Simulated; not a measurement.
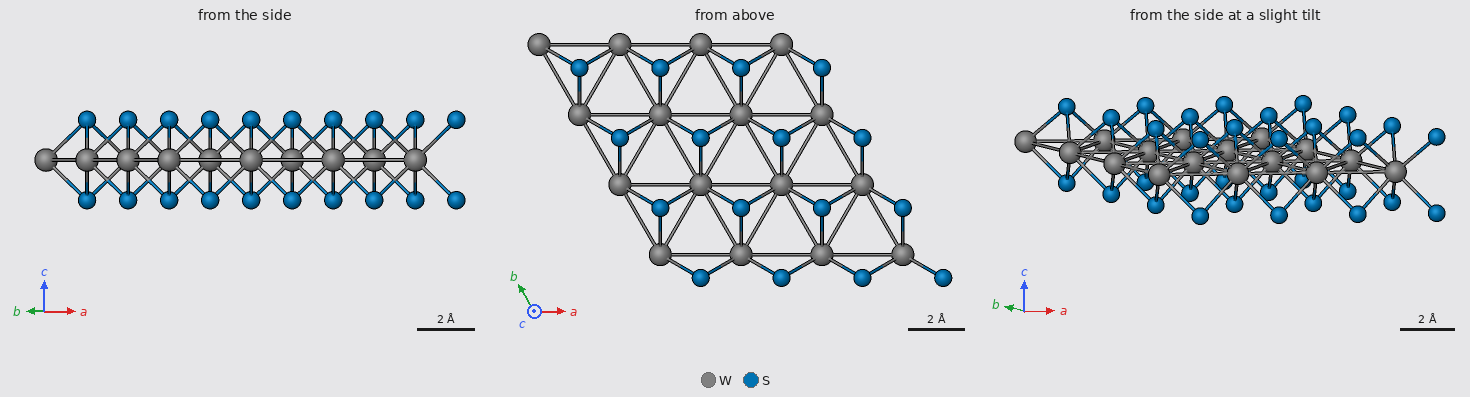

A ball-and-stick picture of a periodic sheet, seen from the side, from above and from the side at a slight tilt. The surface normal points up in side views; the vacuum is left out. 4×4 cells are drawn in the plane, with atoms at the edges repeated.

The cell holds 1 W, 2 S.

### What do the upper and lower surfaces expose?

The top face ends in S, the bottom face in S. The two faces are alike.

### What height do the atoms span?

About 2.9 Å from the lowest to the highest atom.

### Name the atomic layers in order from the top face down.

Three planes: S / W / S.

The structure was taken from a structure listed in the Materials Project. The cell was then strained or its atoms displaced on purpose. The program was used for an electronic-structure calculation on it.

At this level of theory the run's own cell isn't at rest (compressed, at 23 GPa and forces up to 6.2 eV/Å), so its distances can differ from those at equilibrium, the more so the softer the solid.

The PBEsol single point behind this (3 atoms in its input) needed 4.3 s (wall time) on one thread of Intel Xeon 6975P-C (Granite Rapids), with a peak memory of 0.41 GiB. The host was shared, so the time is rough. The program was a development build.
